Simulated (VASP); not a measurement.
# The band structure of AgI by LDA, PBE and r²SCAN

AgI in the hexagonal space group P6₃mc; a = 4.598 Å and c = 7.514 Å. The same cell and path were run with LDA, PBE and r²SCAN in VASP. Each set has its zero at its own valence-band top.

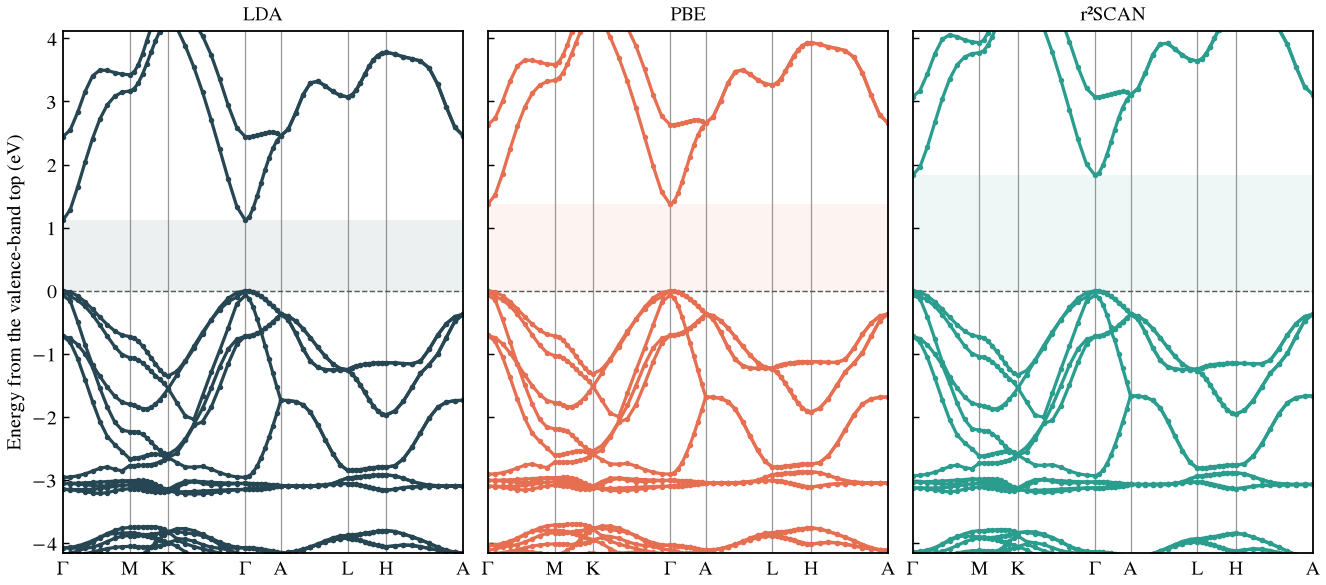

| functional | gap on the path (eV) | smallest vertical gap (eV) | valence top | conduction bottom |
| --- | --- | --- | --- | --- |
| LDA | 1.11 | 1.11 | Γ | Γ |
| PBE | 1.37 | 1.37 | Γ | Γ |
| r²SCAN | 1.83 | 1.83 | Γ | Γ |

r²SCAN gives the widest gap on this path, 1.83 eV, and LDA the narrowest, 1.11 eV: 0.72 eV apart. Both band edges stay at the same points. No spin–orbit coupling is included, which for I changes the bands noticeably.

Unless a measurement is named, the values are calculated.

What the underlying runs cost (VASP, SCF and bands, AgI, 4 atoms, k-mesh 6×6×4, cutoff 350 eV), all on 8 MPI ranks of Intel Xeon 6975P-C (Granite Rapids), shared host:

| level | wall time |
| --- | --- |
| LDA | 19 s |
| PBE | 21 s |
| r2SCAN | 60 s |
